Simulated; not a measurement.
## H₃BrO: geometry relaxation (part 1 of 2)

- system: H₃BrO (Cm, 5 atoms in the cell)
- method: DFT, PBE-D4, plane waves, PAW, no spin polarisation

The structure derives from a Materials Project entry. The geometry comes from this level: PBE. Figures and captions count atoms from 1; the log counts them from 0 in places.

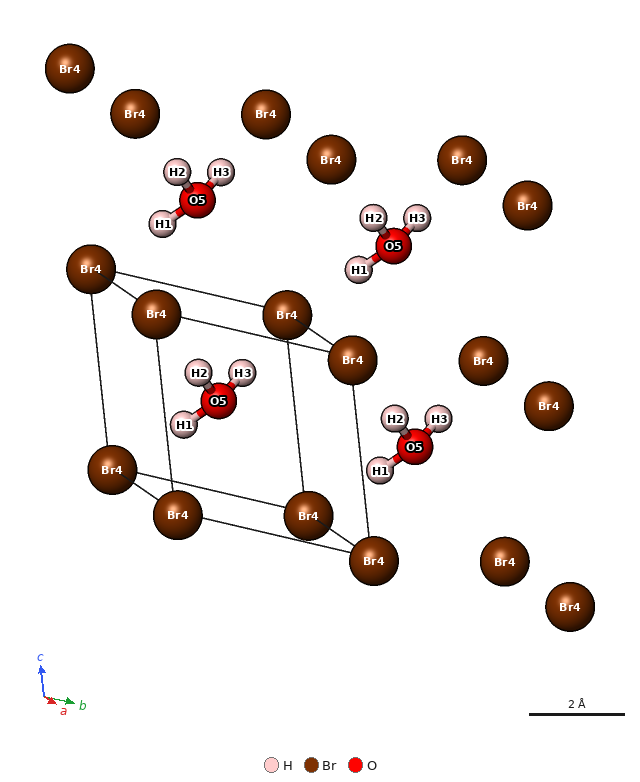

**Figure 1.** The starting structure (ball-and-stick view of the cell of the calculation, repeated 1 × 2 × 2, seen slightly off an axis; atoms are numbered from 1 in the order of the input). An atom can appear more than once, as a periodic image.

Input:
```yaml
crystal:
  lattice:
    - [3.4913142716, -2.4923423194, 0.0002820821]
    - [3.4913142716, 2.4923423194, 0.0002820821]
    - [-1.7164176233, 0.0, 3.9473384205]
  atoms:
    - { symbol: H, position: [0.3122591115, 0.3122591115, 0.3493162178] }
    - { symbol: H, position: [0.6466703841, 0.3118839759, 0.6834729875] }
    - { symbol: H, position: [0.3118839759, 0.6466703841, 0.6834729875] }
    - { symbol: Br, position: [0.0095865871, 0.0095865871, 0.9862121962] }
    - { symbol: O, position: [0.4610179413, 0.4610179413, 0.534984611] }
kpoints:
  mp_grid: { grid: [6, 6, 6] }
hamiltonian:
  xc: pbe
  dispersion: d4
scf:
  occupations: { method: fermi_dirac, width: 0.02 }
relax:
  f_tol: 0.005
  cell: {}
output:
  write_density: true
  write_potential: true
  elf: true
  volumetric_format: npy
```

Run on 4 threads of Arm Neoverse V1, 24 GiB of memory available, shared host.

Run as:
```bash
dft run input.yaml --threads 4 --pin off --max-ram 5529MiB --backend cpu --events-out ev --progress --plain --runs-dir out
```

Log:
```
Engine: dft, aarch64-unknown-linux-gnu
Pseudopotentials: kind: paw
Pseudopotential: H, paw, valence charge 1, recommended cutoff 420 eV (normal), H.paw
Pseudopotential: Br, paw, valence charge 7, recommended cutoff 420 eV (normal), Br.paw
Pseudopotential: O, paw, valence charge 6, recommended cutoff 420 eV (normal), O.paw
Functional definition: PBE
  parameter kappa = 0.804
  parameter beta = 0.06672455060314922
  exchange = pbe_x(kappa = kappa, mu = beta*pi^2/3)
  correlation = pbe_c(beta = beta)
Crystal: 5 atoms, lattice volume = 68.698 Å³
Basis set: ecut = 420 eV, 1319 PW (Γ), exchange–correlation on 60×60×60 points (8 copies of the dense FFT grid, shifted against one another)
Bands: 13, of which v1, the nominal top of the filled ones, is band 8 counted from 1 (7 counted from 0)
Symmetry: 2 space group operations
Space group: Cm (ITA 8), of the structure as read, at distance tolerance 4.1e-5 Å
k-points: 68 of 216 (time reversal used)
Non-local potential: H, projectors of the file, l = 0: 2, l = 1: 1
Non-local potential: Br, projectors of the file, l = 0: 2, l = 1: 2, l = 2: 2
Non-local potential: O, projectors of the file, l = 0: 2, l = 1: 2, l = 2: 1
PAW form: soft (Blöchl's): semilocal exchange-correlation on the pseudo side does not see the compensation charge
PAW one-centre angular grid: H, 110 points (default); XC on 64 Gauss nodes
PAW one-centre angular grid: Br, 110 points (default); XC on 64 Gauss nodes
PAW one-centre angular grid: O, 110 points (default); XC on 64 Gauss nodes
Initial density: superposition of atomic densities (neutral atoms: chi_scale 0, normalization atom), corrected by the library's trained network
Initial wavefunctions: pseudopotential atomic-orbital guess
Functional: x = pbe(κ = 0.804, μ = 0.2195149727645171), c = pbe(β = 0.06672455060314922)
SCF iter   1: F=—  HF=-3400.018143 eV  |F-HF|=—  |Δ(HF+E_count)|=         —  Δρ=4.35e-3  dr2=1.97e-2  ethr=1.77e-3  ⟨swp⟩=6.7  Hψ=6072  notcnv=0
preconditioner: auto → none  [insulator: Δε(μ)=4.651 eV  Ē_g=13.759 eV  σ=0.020 eV  W_gap=1.00  n_scr=14 (ndim 8)  ℏωp=16.8 eV  f_vac=0.098  D(μ)=0.00/eV (n_scr^D=0)  ε∞_Penn≈2.5]
SCF iter   2: F=—  HF=-3400.011432 eV  |F-HF|=—  |Δ(HF+E_count)|=   6.71e-3  Δρ=3.50e-3  dr2=5.37e-3  ethr=1.23e-4  ⟨swp⟩=3.1  Hψ=2269  notcnv=0  defer=68
SCF iter   3: F=—  HF=-3400.010125 eV  |F-HF|=—  |Δ(HF+E_count)|=   1.31e-3  Δρ=7.96e-4  dr2=3.28e-4  ethr=3.36e-5  ⟨swp⟩=2.0  Hψ=1500  notcnv=0  defer=68
SCF iter   4: F=—  HF=-3400.010159 eV  |F-HF|=—  |Δ(HF+E_count)|=   3.41e-5  Δρ=1.75e-4  dr2=1.42e-5  ethr=2.05e-6  ⟨swp⟩=2.1  Hψ=1558  notcnv=0  defer=68
SCF iter   5: F=—  HF=-3400.010171 eV  |F-HF|=—  |Δ(HF+E_count)|=   1.22e-5  Δρ=4.28e-5  dr2=7.02e-7  ethr=8.85e-8  ⟨swp⟩=2.1  Hψ=1235  notcnv=0  defer=68
SCF iter   6: F=-3400.010173 eV  HF=-3400.010173 eV  |F-HF|=4.02e-8  |Δ(HF+E_count)|=   1.82e-6  Δρ=7.04e-6  dr2=2.32e-8  ethr=6.25e-10  ⟨swp⟩=10.6  Hψ=5821  notcnv=0
SCF 1 converged in 6 iterations: F = -3400.010173 eV  dr2 = 2.32e-8
  greatest PAW one-centre occupation: 0.913 electrons in one spin orbital (limit 2), on the Br atom at site 3 (counted from 0), in its partial waves of l = 0
relax step   1: F+E_penalty+E_count = -3400.01017278 eV  Δ(F+E_penalty+E_count) = +0.000e0 eV  max|allowed force component| = 2.676e-2 eV/Å  Δτ_max = 0.0000 Å  P = -0.056 GPa  Ω = 68.698 Å³  (6 SCF iters, dr2 threshold 1.00e-7 eV, accepted)
Crystal: 5 atoms, lattice volume = 68.739 Å³
Initial density: handed on by an earlier stage of this run
Initial wavefunctions: those handed on with the density
iter 1 solved again at ethr=3.32e-6 eV; its pass at ethr=3.10e-3 eV (dr2=5.32e-4 eV) is discarded
SCF iter   1: F=—  HF=-3400.010256 eV  |F-HF|=—  |Δ(HF+E_count)|=         —  Δρ=1.12e-3  dr2=5.10e-4  ethr=3.32e-6  ⟨swp⟩=2.2  Hψ=6604  notcnv=0
preconditioner: auto → none  [insulator: Δε(μ)=4.549 eV  Ē_g=13.790 eV  σ=0.020 eV  W_gap=1.00  n_scr=14 (ndim 8)  ℏωp=16.8 eV  f_vac=0.084  D(μ)=0.00/eV (n_scr^D=0)  ε∞_Penn≈2.5]
SCF iter   2: F=—  HF=-3400.010160 eV  |F-HF|=—  |Δ(HF+E_count)|=   9.60e-5  Δρ=5.62e-4  dr2=9.07e-5  ethr=3.19e-6  ⟨swp⟩=2.1  Hψ=1230  notcnv=0
SCF iter   3: F=—  HF=-3400.010160 eV  |F-HF|=—  |Δ(HF+E_count)|=   1.48e-7  Δρ=2.73e-4  dr2=2.00e-5  ethr=5.67e-7  ⟨swp⟩=2.1  Hψ=1329  notcnv=0
SCF iter   4: F=—  HF=-3400.010160 eV  |F-HF|=—  |Δ(HF+E_count)|=   3.61e-7  Δρ=6.59e-5  dr2=9.25e-7  ethr=1.25e-7  ⟨swp⟩=2.6  Hψ=1435  notcnv=0
SCF iter   5: F=-3400.010160 eV  HF=-3400.010160 eV  |F-HF|=9.02e-9  |Δ(HF+E_count)|=   3.36e-7  Δρ=1.12e-5  dr2=3.52e-8  ethr=2.80e-10  ⟨swp⟩=7.9  Hψ=5960  notcnv=0
SCF 2 converged in 5 iterations: F = -3400.010160 eV  dr2 = 3.52e-8
relax step   2: F+E_penalty+E_count = -3400.01016038 eV  Δ(F+E_penalty+E_count) = +1.240e-5 eV  max|allowed force component| = 2.378e-2 eV/Å  Δτ_max = 0.0211 Å  P = +0.167 GPa  Ω = 68.739 Å³  energy of the carried Pulay correction = -8.294e-5 eV  (5 SCF iters, dr2 threshold 4.48e-8 eV, accepted)
Crystal: 5 atoms, lattice volume = 68.827 Å³
iter 1 solved again at ethr=6.30e-7 eV; its pass at ethr=3.10e-3 eV (dr2=1.01e-4 eV) is discarded
SCF iter   1: F=—  HF=-3400.010196 eV  |F-HF|=—  |Δ(HF+E_count)|=         —  Δρ=4.28e-4  dr2=9.97e-5  ethr=6.30e-7  ⟨swp⟩=2.0  Hψ=6370  notcnv=0
preconditioner: auto → none  [insulator: Δε(μ)=4.547 eV  Ē_g=13.775 eV  σ=0.020 eV  W_gap=1.00  n_scr=14 (ndim 8)  ℏωp=16.7 eV  f_vac=0.087  D(μ)=0.00/eV (n_scr^D=0)  ε∞_Penn≈2.5]
SCF iter   2: F=—  HF=-3400.010177 eV  |F-HF|=—  |Δ(HF+E_count)|=   1.89e-5  Δρ=2.30e-4  dr2=1.97e-5  ethr=6.23e-7  ⟨swp⟩=2.0  Hψ=1290  notcnv=0
SCF iter   3: F=—  HF=-3400.010174 eV  |F-HF|=—  |Δ(HF+E_count)|=   2.88e-6  Δρ=1.00e-4  dr2=3.09e-6  ethr=1.23e-7  ⟨swp⟩=2.1  Hψ=1319  notcnv=0
SCF iter   4: F=—  HF=-3400.010174 eV  |F-HF|=—  |Δ(HF+E_count)|=   5.30e-9  Δρ=4.29e-5  dr2=5.99e-7  ethr=1.93e-8  ⟨swp⟩=2.1  Hψ=1282  notcnv=0
SCF iter   5: F=-3400.010174 eV  HF=-3400.010174 eV  |F-HF|=4.56e-9  |Δ(HF+E_count)|=   2.62e-8  Δρ=1.09e-5  dr2=3.12e-8  ethr=7.94e-10  ⟨swp⟩=9.9  Hψ=5480  notcnv=0
SCF 3 converged in 5 iterations: F = -3400.010174 eV  dr2 = 3.12e-8
relax step   3: F+E_penalty+E_count = -3400.01017429 eV  Δ(F+E_penalty+E_count) = -1.391e-5 eV  max|allowed force component| = 5.222e-3 eV/Å  Δτ_max = 0.0080 Å  P = +0.023 GPa  Ω = 68.827 Å³  energy of the carried Pulay correction = -2.605e-4 eV  (5 SCF iters, dr2 threshold 1.27e-7 eV, accepted)
Crystal: 5 atoms, lattice volume = 68.869 Å³
iter 1 solved again at ethr=9.15e-9 eV; its pass at ethr=3.10e-3 eV (dr2=1.46e-6 eV) is discarded
SCF iter   1: F=—  HF=-3400.010093 eV  |F-HF|=—  |Δ(HF+E_count)|=         —  Δρ=5.81e-5  dr2=1.36e-6  ethr=9.15e-9  ⟨swp⟩=3.0  Hψ=6536  notcnv=0
preconditioner: auto → none  [insulator: Δε(μ)=4.544 eV  Ē_g=13.774 eV  σ=0.020 eV  W_gap=1.00  n_scr=14 (ndim 8)  ℏωp=16.7 eV  f_vac=0.086  D(μ)=0.00/eV (n_scr^D=0)  ε∞_Penn≈2.5]
SCF iter   2: F=—  HF=-3400.010097 eV  |F-HF|=—  |Δ(HF+E_count)|=   3.72e-6  Δρ=3.19e-5  dr2=2.70e-7  ethr=8.49e-9  ⟨swp⟩=3.0  Hψ=1575  notcnv=0
SCF iter   3: F=—  HF=-3400.010097 eV  |F-HF|=—  |Δ(HF+E_count)|=   4.21e-8  Δρ=1.32e-5  dr2=7.28e-8  ethr=1.69e-9  ⟨swp⟩=2.6  Hψ=1486  notcnv=0
SCF iter   4: F=-3400.010097 eV  HF=-3400.010097 eV  |F-HF|=2.00e-10  |Δ(HF+E_count)|=   9.57e-9  Δρ=2.01e-6  dr2=1.58e-9  ethr=1.07e-11  ⟨swp⟩=7.2  Hψ=5499  notcnv=0
SCF 4 converged in 4 iterations: F = -3400.010097 eV  dr2 = 1.58e-9
relax step   4: F+E_penalty+E_count = -3400.01009660 eV  Δ(F+E_penalty+E_count) = +7.770e-5 eV  max|allowed force component| = 2.306e-3 eV/Å  Δτ_max = 0.0003 Å  P = +0.004 GPa  Ω = 68.869 Å³  energy of the carried Pulay correction = -3.461e-4 eV  (4 SCF iters, dr2 threshold 1.70e-9 eV, accepted)
Initial wavefunctions: pseudopotential atomic-orbital guess (no wavefunctions were taken with the density)
iter 1 solved again at ethr=3.65e-7 eV; its pass at ethr=3.10e-3 eV (dr2=5.85e-5 eV) is discarded
SCF iter   1: F=—  HF=-3400.010449 eV  |F-HF|=—  |Δ(HF+E_count)|=         —  Δρ=3.91e-5  dr2=5.82e-8  ethr=3.65e-7  ⟨swp⟩=4.2  Hψ=8771  notcnv=0
eigensolver tolerance schedule: the retry pair's looser diagonalisation over-reported the residual by 1004.22 of it (diagonalisation noise at 0.13 of the residual, at the tolerance the schedule requests for it); recorded, not acted on — ethr = c·dr2/N_el stays at c = 1.0e-1
SCF iter   2: F=—  HF=-3400.010490 eV  |F-HF|=—  |Δ(HF+E_count)|=   4.11e-5  Δρ=1.94e-5  dr2=1.88e-8  ethr=3.63e-10  ⟨swp⟩=2.1  Hψ=1468  notcnv=0
SCF iter   3: F=—  HF=-3400.010500 eV  |F-HF|=—  |Δ(HF+E_count)|=   1.05e-5  Δρ=8.27e-6  dr2=4.45e-9  ethr=1.18e-10  ⟨swp⟩=2.0  Hψ=1312  notcnv=0
SCF iter   4: F=-3400.010502 eV  HF=-3400.010502 eV  |F-HF|=5.44e-9  |Δ(HF+E_count)|=   2.17e-6  Δρ=4.94e-7  dr2=4.92e-11  ethr=1.00e-12  ⟨swp⟩=6.2  Hψ=5272  notcnv=0
SCF 5 converged in 4 iterations: F = -3400.010502 eV  dr2 = 4.92e-11
relax step   5: F+E_penalty+E_count = -3400.01050229 eV  Δ(F+E_penalty+E_count) = -4.057e-4 eV  max|allowed force component| = 2.367e-3 eV/Å  Δτ_max = 0.0000 Å  P = +0.011 GPa  Ω = 68.869 Å³  stress off target by 5.29e-2 GPa  SCF on the basis re-selected at this cell (its energy is not comparable with the rows above)  (4 SCF iters)
basis re-selected at this cell: Δ(F+E_penalty+E_count) = -4.057e-4 eV, ΔP = +0.007 GPa vs the last step (what re-selecting the basis moved, of the pressure what is left beyond the Pulay correction that the steps carried, after the strain that the cell walked since its last selection, with what the two solves' SCF thresholds leave and, on support functions, any second-order correction that the steps lacked; it is no measure of the basis error at this ecutwfc). This SCF's stress stands 5.29e-2 GPa from its target on what of the cell is left free (relax.cell.stress_tol is 5.00e-2 GPa) and its largest allowed force component is 2.37e-3 eV/Å (relax.f_tol is 5.00e-3 eV/Å): not within both, so this SCF does not close the relaxation
Crystal: 5 atoms, lattice volume = 68.918 Å³
Basis set: ecut = 420 eV, 1313 PW (Γ), exchange–correlation on 60×60×60 points (8 copies of the dense FFT grid, shifted against one another)
iter 1 solved again at ethr=2.26e-7 eV; its pass at ethr=3.10e-3 eV (dr2=3.62e-5 eV) is discarded
SCF iter   1: F=—  HF=-3400.010388 eV  |F-HF|=—  |Δ(HF+E_count)|=         —  Δρ=3.04e-4  dr2=3.85e-5  ethr=2.26e-7  ⟨swp⟩=3.3  Hψ=6936  notcnv=0
preconditioner: auto → none  [insulator: Δε(μ)=4.553 eV  Ē_g=13.770 eV  σ=0.020 eV  W_gap=1.00  n_scr=14 (ndim 8)  ℏωp=16.7 eV  f_vac=0.089  D(μ)=0.00/eV (n_scr^D=0)  ε∞_Penn≈2.5]
SCF iter   2: F=—  HF=-3400.010396 eV  |F-HF|=—  |Δ(HF+E_count)|=   8.78e-6  Δρ=1.48e-4  dr2=7.15e-6  ethr=2.26e-7  ⟨swp⟩=2.0  Hψ=1351  notcnv=0
SCF iter   3: F=—  HF=-3400.010400 eV  |F-HF|=—  |Δ(HF+E_count)|=   3.75e-6  Δρ=2.55e-5  dr2=2.87e-7  ethr=4.47e-8  ⟨swp⟩=2.1  Hψ=1437  notcnv=0
SCF iter   4: F=—  HF=-3400.010400 eV  |F-HF|=—  |Δ(HF+E_count)|=   2.84e-8  Δρ=8.22e-6  dr2=4.21e-8  ethr=1.80e-9  ⟨swp⟩=3.0  Hψ=1360  notcnv=0
SCF iter   5: F=—  HF=-3400.010400 eV  |F-HF|=—  |Δ(HF+E_count)|=   2.33e-9  Δρ=4.79e-6  dr2=1.10e-8  ethr=4.37e-11  ⟨swp⟩=9.0  Hψ=5079  notcnv=0
SCF iter   6: F=-3400.010400 eV  HF=-3400.010400 eV  |F-HF|=9.73e-11  |Δ(HF+E_count)|=   2.37e-9  Δρ=7.80e-7  dr2=3.02e-10  ethr=4.37e-11  ⟨swp⟩=8.0  Hψ=4728  notcnv=0
SCF 6 converged in 6 iterations: F = -3400.010400 eV  dr2 = 3.02e-10
relax step   6: F+E_penalty+E_count = -3400.01040011 eV  Δ(F+E_penalty+E_count) = +1.022e-4 eV  max|allowed force component| = 1.172e-2 eV/Å  Δτ_max = 0.0041 Å  P = +0.008 GPa  Ω = 68.918 Å³  energy of the carried Pulay correction = -1.603e-4 eV  (6 SCF iters, dr2 threshold 6.99e-9 eV, accepted)
Crystal: 5 atoms, lattice volume = 69.153 Å³
iter 1 solved again at ethr=1.56e-7 eV; its pass at ethr=3.10e-3 eV (dr2=2.50e-5 eV) is discarded
SCF iter   1: F=—  HF=-3400.009912 eV  |F-HF|=—  |Δ(HF+E_count)|=         —  Δρ=2.71e-4  dr2=1.77e-5  ethr=1.56e-7  ⟨swp⟩=3.0  Hψ=6825  notcnv=0
preconditioner: auto → none  [insulator: Δε(μ)=4.557 eV  Ē_g=13.767 eV  σ=0.020 eV  W_gap=1.00  n_scr=14 (ndim 8)  ℏωp=16.7 eV  f_vac=0.091  D(μ)=0.00/eV (n_scr^D=0)  ε∞_Penn≈2.5]
SCF iter   2: F=—  HF=-3400.009918 eV  |F-HF|=—  |Δ(HF+E_count)|=   5.21e-6  Δρ=1.41e-4  dr2=3.93e-6  ethr=1.10e-7  ⟨swp⟩=1.0  Hψ=888  notcnv=0
SCF iter   3: F=—  HF=-3400.009919 eV  |F-HF|=—  |Δ(HF+E_count)|=   1.75e-6  Δρ=5.58e-5  dr2=1.84e-6  ethr=2.45e-8  ⟨swp⟩=2.0  Hψ=1422  notcnv=0
SCF iter   4: F=—  HF=-3400.009919 eV  |F-HF|=—  |Δ(HF+E_count)|=   4.99e-7  Δρ=8.60e-6  dr2=2.05e-8  ethr=1.15e-8  ⟨swp⟩=2.0  Hψ=1281  notcnv=0
SCF iter   5: F=-3400.009919 eV  HF=-3400.009919 eV  |F-HF|=4.68e-10  |Δ(HF+E_count)|=   1.72e-8  Δρ=2.27e-6  dr2=1.87e-9  ethr=5.37e-11  ⟨swp⟩=9.0  Hψ=5047  notcnv=0
SCF 7 converged in 5 iterations: F = -3400.009919 eV  dr2 = 1.87e-9
relax step   7: F+E_penalty+E_count = -3400.00991884 eV  Δ(F+E_penalty+E_count) = +4.813e-4 eV  max|allowed force component| = 7.071e-3 eV/Å  Δτ_max = 0.0022 Å  P = +0.011 GPa  Ω = 69.153 Å³  energy of the carried Pulay correction = -6.701e-4 eV  (5 SCF iters, dr2 threshold 8.59e-9 eV, accepted)
Crystal: 5 atoms, lattice volume = 69.145 Å³
iter 1 solved again at ethr=8.28e-9 eV; its pass at ethr=3.10e-3 eV (dr2=1.32e-6 eV) is discarded
SCF iter   1: F=—  HF=-3400.009931 eV  |F-HF|=—  |Δ(HF+E_count)|=         —  Δρ=5.60e-5  dr2=1.31e-6  ethr=8.28e-9  ⟨swp⟩=3.1  Hψ=6557  notcnv=0
preconditioner: auto → none  [insulator: Δε(μ)=4.556 eV  Ē_g=13.766 eV  σ=0.020 eV  W_gap=1.00  n_scr=14 (ndim 8)  ℏωp=16.7 eV  f_vac=0.090  D(μ)=0.00/eV (n_scr^D=0)  ε∞_Penn≈2.5]
SCF iter   2: F=—  HF=-3400.009935 eV  |F-HF|=—  |Δ(HF+E_count)|=   3.94e-6  Δρ=2.93e-5  dr2=2.47e-7  ethr=8.21e-9  ⟨swp⟩=2.1  Hψ=1067  notcnv=0
SCF iter   3: F=—  HF=-3400.009935 eV  |F-HF|=—  |Δ(HF+E_count)|=   5.75e-8  Δρ=1.14e-5  dr2=5.08e-8  ethr=1.54e-9  ⟨swp⟩=2.8  Hψ=1517  notcnv=0
SCF iter   4: F=—  HF=-3400.009935 eV  |F-HF|=—  |Δ(HF+E_count)|=   1.96e-9  Δρ=4.07e-6  dr2=6.89e-9  ethr=3.18e-10  ⟨swp⟩=2.0  Hψ=1291  notcnv=0
SCF iter   5: F=-3400.009935 eV  HF=-3400.009935 eV  |F-HF|=1.14e-10  |Δ(HF+E_count)|=  1.68e-10  Δρ=8.73e-7  dr2=2.04e-10  ethr=1.95e-11  ⟨swp⟩=8.0  Hψ=4700  notcnv=0
SCF 8 converged in 5 iterations: F = -3400.009935 eV  dr2 = 2.04e-10
relax step   8: F+E_penalty+E_count = -3400.00993505 eV  Δ(F+E_penalty+E_count) = -1.621e-5 eV  max|allowed force component| = 1.832e-4 eV/Å  Δτ_max = 0.0005 Å  P = +0.001 GPa  Ω = 69.145 Å³  energy of the carried Pulay correction = -6.587e-4 eV  (5 SCF iters, dr2 threshold 3.12e-9 eV, accepted)
iter 1 solved again at ethr=3.47e-7 eV; its pass at ethr=3.10e-3 eV (dr2=5.56e-5 eV) is discarded
SCF iter   1: F=—  HF=-3400.010556 eV  |F-HF|=—  |Δ(HF+E_count)|=         —  Δρ=7.05e-5  dr2=2.38e-7  ethr=3.47e-7  ⟨swp⟩=4.3  Hψ=8771  notcnv=0
preconditioner: auto → none  [insulator: Δε(μ)=4.557 eV  Ē_g=13.766 eV  σ=0.020 eV  W_gap=1.00  n_scr=14 (ndim 8)  ℏωp=16.7 eV  f_vac=0.090  D(μ)=0.00/eV (n_scr^D=0)  ε∞_Penn≈2.5]
SCF iter   2: F=—  HF=-3400.010657 eV  |F-HF|=—  |Δ(HF+E_count)|=   1.02e-4  Δρ=3.48e-5  dr2=6.47e-8  ethr=1.49e-9  ⟨swp⟩=2.0  Hψ=1433  notcnv=0
SCF iter   3: F=—  HF=-3400.010689 eV  |F-HF|=—  |Δ(HF+E_count)|=   3.21e-5  Δρ=1.09e-5  dr2=4.00e-8  ethr=4.04e-10  ⟨swp⟩=2.0  Hψ=1428  notcnv=0
SCF iter   4: F=—  HF=-3400.010691 eV  |F-HF|=—  |Δ(HF+E_count)|=   1.21e-6  Δρ=1.13e-6  dr2=2.16e-10  ethr=2.50e-10  ⟨swp⟩=2.0  Hψ=1319  notcnv=0
SCF iter   5: F=-3400.010691 eV  HF=-3400.010691 eV  |F-HF|=1.78e-9  |Δ(HF+E_count)|=   2.06e-8  Δρ=4.02e-7  dr2=2.91e-11  ethr=1.00e-12  ⟨swp⟩=7.6  Hψ=4468  notcnv=0
SCF 9 converged in 5 iterations: F = -3400.010691 eV  dr2 = 2.91e-11
relax step   9: F+E_penalty+E_count = -3400.01069069 eV  Δ(F+E_penalty+E_count) = -7.556e-4 eV  max|allowed force component| = 1.692e-4 eV/Å  Δτ_max = 0.0000 Å  P = +0.008 GPa  Ω = 69.145 Å³  stress off target by 3.03e-2 GPa  SCF on the basis re-selected at this cell (its energy is not comparable with the rows above)  (5 SCF iters)
```

The PBE-D4 relaxation behind this (5 atoms in its input) took 18 s of wall time on 4 threads of Arm Neoverse V1. The machine was shared, so the time is rough. The program was a development build.
